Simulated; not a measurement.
# Vibrational spectrum of crystalline ZnAu

ZnAu in the cubic space group Pm3̄m; a = 3.148 Å. The plot shows phonons computed with r²SCAN from force constants that density-functional perturbation theory gave on 4 × 4 × 4 wavevectors (a plane-wave cutoff of 500 eV and 16 × 16 × 16 k-points), at the computed lattice constants. Acoustic and optical branches have colours of their own. The density of states is smoothed a little.

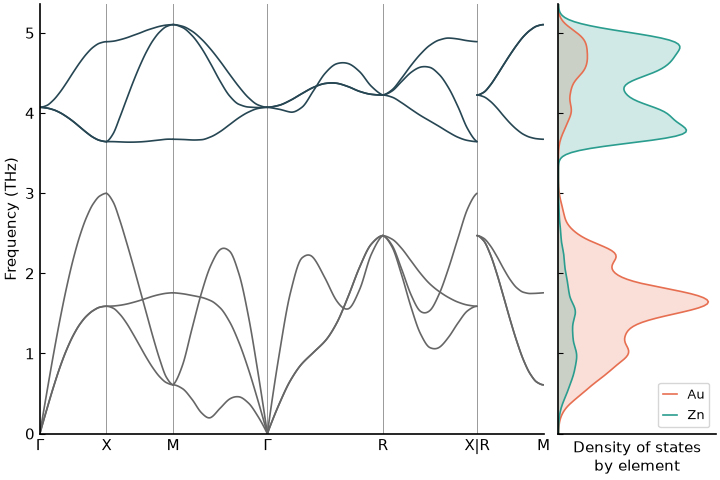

Between 3.00 and 3.64 THz there are no modes; this gap parts the acoustic from the optical branches. Under the gap Au carries about 85 % of the kinetic energy, over it Zn carries about 85 %. Half of the modes lie below 3.00 THz. The slopes of the acoustic branches next to Γ give speeds of sound towards X of 1.8 km/s for the two transverse waves and 3.1 km/s for the longitudinal one. Along Γ–X, for example, the two lowest branches coincide: they are the transverse acoustic pair, which reaches 1.59 THz at X. With these modes the heat capacity at 300 K is 98 % of the Dulong–Petit value. The zero-point energy comes to 18.1 meV per atom.

Run time: 47 min on 4 threads of Arm Neoverse V1, shared host (DFPT phonons, r2SCAN, ZnAu, 2 atoms, k-mesh 16×16×16, cutoff 500 eV, q-mesh 4×4×4).
